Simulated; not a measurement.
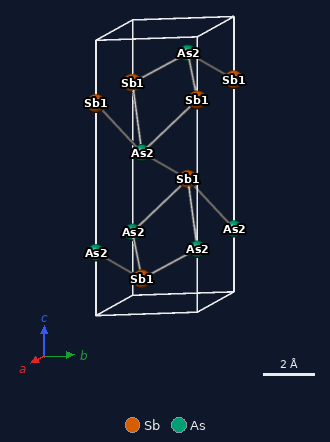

*The input geometry (ball-and-stick view of the cell 3 times as large as that of the calculation, set on its symmetry axes, seen slightly off an axis; atoms are numbered from 1 in the order of the input).*

Near neighbours in the crystal (not all of them lie inside the picture): Sb has 6 As at 2.73 to 3.30 Å; As has 6 Sb at 2.73 to 3.30 Å.

# Single-point calculation, with input and output: SbAs

System: SbAs (2 atoms in the cell).
Method: DFT PBEsol, scalar-relativistic, plane waves, PAW, no spin polarisation.

The structure derives from a Materials Project entry. Figures and captions count atoms from 1; the log counts them from 0 in places.

**Input**
```yaml
crystal:
  lattice:
    - [2.0327141219, 1.1735880455, 3.7165943]
    - [-2.0327141219, 1.1735880455, 3.7165943]
    - [0.0, -2.3471760909, 3.7165943]
  atoms:
    - { symbol: Sb, position: [0.22909841, 0.22909841, 0.22909841] }
    - { symbol: As, position: [0.77089959, 0.77089959, 0.77089959] }
basis:
  ecutwfc: 420
kpoints:
  mp_grid: { grid: [6, 6, 6] }
hamiltonian:
  xc: pbesol
scf:
  occupations: { method: gaussian, width: 0.1 }
output:
  forces: true
  stress: true
  eigenvalues: true
```

Launched with:
```bash
dft run input.yaml --threads 1 --pin off --max-ram 2560MiB --backend cpu --events-out ev --progress --plain --runs-dir out
```

**The program's output**
```
Engine: dft, x86_64-unknown-linux-gnu
Pseudopotentials: kind: paw
Pseudopotential: Sb, paw, valence charge 15, recommended cutoff 420 eV (normal), Sb.paw
Pseudopotential: As, paw, valence charge 15, recommended cutoff 420 eV (normal), As.paw
Functional definition: PBEsol
  exchange = pbesol_x
  correlation = pbesol_c
Crystal: 2 atoms, lattice volume = 53.197 Å³
Basis set: ecut = 420 eV, 1027 PW (Γ), exchange–correlation on 60×60×60 points (8 copies of the dense FFT grid, shifted against one another)
Bands: 19, of which v1, the nominal top of the filled ones, is band 15 counted from 1 (14 counted from 0)
Symmetry: 6 space group operations
Space group: R3m (ITA 160), of the structure as read, at distance tolerance 3.8e-5 Å
k-points: 32 of 216 (time reversal used)
Non-local potential: Sb, projectors of the file, l = 0: 2, l = 1: 2, l = 2: 2, l = 3: 2
Non-local potential: As, projectors of the file, l = 0: 2, l = 1: 2, l = 2: 3, l = 3: 1
PAW form: soft (Blöchl's): semilocal exchange-correlation on the pseudo side does not see the compensation charge
PAW frozen core: Sb, regenerated for the run's functional, and the local potential with it (the file was generated under x = pbe(κ = 0.804, μ = 0.2195149727645171), c = pbe(β = 0.06672455060314922))
PAW frozen core: As, regenerated for the run's functional, and the local potential with it (the file was generated under x = pbe(κ = 0.804, μ = 0.2195149727645171), c = pbe(β = 0.06672455060314922))
PAW one-centre angular grid: Sb, 590 points (default); XC on 64 Gauss nodes
PAW one-centre angular grid: As, 590 points (default); XC on 64 Gauss nodes
Initial density: superposition of atomic densities (neutral atoms: chi_scale 0, normalization atom), corrected by the library's trained network
Initial wavefunctions: pseudopotential atomic-orbital guess
Functional: x = pbesol(κ = 0.804, μ = 0.12345679012345678), c = pbesol(β = 0.046)
SCF iter   1: F=—  HF=-11221.140602 eV  |F-HF|=—  |Δ(HF+E_count)|=         —  Δρ=3.08e-3  dr2=7.85e-3  ethr=1.77e-3  ⟨swp⟩=5.5  Hψ=2958  notcnv=0
preconditioner: auto → none  [insulator: Δε(μ)=0.496 eV  Ē_g=9.215 eV  σ=0.100 eV  W_gap=0.52  n_scr=14 (ndim 8)  ℏωp=16.1 eV  f_vac=0.006  D(μ)=0.34/eV (n_scr^D=0)  ε∞_Penn≈4.1]
SCF iter   2: F=—  HF=-11221.137600 eV  |F-HF|=—  |Δ(HF+E_count)|=   3.00e-3  Δρ=1.44e-3  dr2=1.68e-3  ethr=2.62e-5  ⟨swp⟩=1.6  Hψ=908  notcnv=0
SCF iter   3: F=—  HF=-11221.137310 eV  |F-HF|=—  |Δ(HF+E_count)|=   2.90e-4  Δρ=3.48e-4  dr2=1.00e-4  ethr=5.62e-6  ⟨swp⟩=2.1  Hψ=717  notcnv=0
SCF iter   4: F=—  HF=-11221.137291 eV  |F-HF|=—  |Δ(HF+E_count)|=   1.88e-5  Δρ=1.08e-4  dr2=5.09e-6  ethr=3.34e-7  ⟨swp⟩=2.0  Hψ=870  notcnv=0
SCF iter   5: F=—  HF=-11221.137295 eV  |F-HF|=—  |Δ(HF+E_count)|=   3.18e-6  Δρ=2.69e-5  dr2=1.71e-7  ethr=1.70e-8  ⟨swp⟩=2.0  Hψ=929  notcnv=0
SCF iter   6: F=-11221.137295 eV  HF=-11221.137295 eV  |F-HF|=4.32e-8  |Δ(HF+E_count)|=   2.47e-7  Δρ=1.04e-5  dr2=2.41e-8  ethr=3.33e-10  ⟨swp⟩=6.3  Hψ=2768  notcnv=0
SCF 1 converged in 6 iterations: F = -11221.137295 eV  dr2 = 2.41e-8
  greatest PAW one-centre occupation: 0.999 electrons in one spin orbital (limit 2), on the As atom at site 1 (counted from 0), in its partial waves of l = 2
```

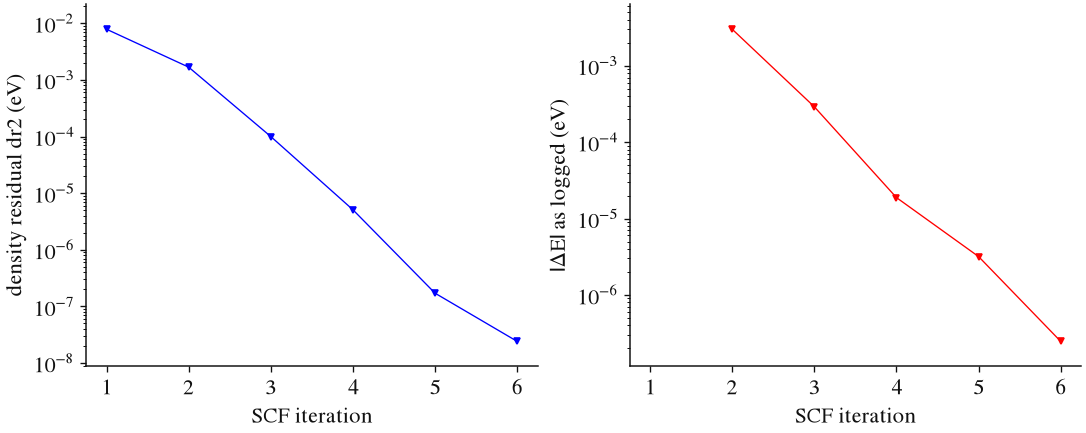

*Convergence of the self-consistent field: density residual dr2 and size of the energy change against the SCF iteration.*

The residual falls at every step.

```
SCF converged after 6 iterations
Free energy (F): -11221.137295 eV
Harris-Foulkes:  -11221.137295 eV  (|F-HF|=4.32e-8)
Internal energy: -11221.135575 eV  (E = F + TS)
E sigma→0 (E₀):  -11221.136435 eV
Entropy (-TS):   -0.001720 eV (-0.860 meV/atom)
Fermi energy:    9.681808 eV
--- Per-component energies (eV) ---
  E_band       = -418.445919
  E_kinetic    = 309.126186
  E_local      = -3357.179591  (includes V_loc(G=0)·N_el)
  E_nonlocal   = -304.667453
  E_hartree    = 1685.486974
  E_xc         = -215.843040
  E_vxc        = -175.351176  (∫ρ·V_xc dr)
  E_paw        = -6291.662232  (= ΣΔE_a)
  E_vpaw       = -261.344402  (= ΣTr[D̂ρ^β])
  E_aug_tail   = 0.000006  (compensation charges beyond the density's cutoff)
  E_ewald      = -3047.694711
  E_core_change = 1.298286  (= ΣΔE_core)
  E_smearing   = -0.001720  (= −TS)
  E_closure    = -0.000000  (closes the sum)
  Σ components = -11221.137295   (vs F -11221.137295, Δ=0.00e0)
--- Forces (eV/Å), atoms counted from 1 ---
  atom   1  Sb     0.00000000     0.00000000     0.04855199
  atom   2  As    -0.00000000    -0.00000000    -0.04856188
  max |Σ_I F_I| component: 9.89e-6 eV/Å
--- Stress (GPa, compression-positive) ---
       -1.548732      -0.000000       0.000000
       -0.000000      -1.548732      -0.000000
        0.000000      -0.000000      -2.456010
  P = ⅓ Tr σ = -1.8512 GPa (-18.512 kbar)
--- Band table (eV; the first three rows and the last of 32) ---
  k-point 0: bands = ["-26.2045", "-26.2045", "-26.1923", "-26.1923", "-26.1862", "-19.5752", "-19.5752", "-19.5451", "-19.5451", "-19.5376", "-3.8361", "4.2073", "7.5042", "7.9643", "7.9643", "11.6283", "12.6012", "12.6012", "15.8139"]
  k-point 1: bands = ["-26.2044", "-26.2042", "-26.1923", "-26.1923", "-26.1860", "-19.5759", "-19.5731", "-19.5460", "-19.5457", "-19.5361", "-3.5183", "3.2168", "7.5065", "7.8091", "8.1184", "11.5435", "11.9664", "12.1262", "14.8720"]
  k-point 2: bands = ["-26.2043", "-26.2037", "-26.1922", "-26.1922", "-26.1857", "-19.5772", "-19.5689", "-19.5475", "-19.5469", "-19.5330", "-2.6093", "1.2786", "7.3870", "7.5592", "8.7108", "10.3649", "10.8436", "11.2301", "15.7665"]
  k-point 31: bands = ["-26.2044", "-26.2044", "-26.1919", "-26.1919", "-26.1859", "-19.5765", "-19.5765", "-19.5433", "-19.5433", "-19.5360", "-2.6162", "0.5525", "8.2882", "8.2882", "9.1110", "10.4426", "10.4426", "11.2432", "16.8728"]
```

**Key numbers**

| quantity | value |
| --- | --- |
| outcome | converged |
| space group (tolerance 0.01 Å) | R3m (160) |
| electrons treated | 30 |
| free energy | −11221.1373 eV |
| Fermi energy | 9.682 eV |
| gap on the k-point mesh | none (metallic) |
| pressure | −1.85 GPa |
| largest force (length of the vector) | 0.049 eV/Å |
| hardware | 1 thread of AMD EPYC (Zen 3), 32 GiB of memory available, shared host |
| wall time | 4.7 s |
| peak memory | 0.4 GiB |
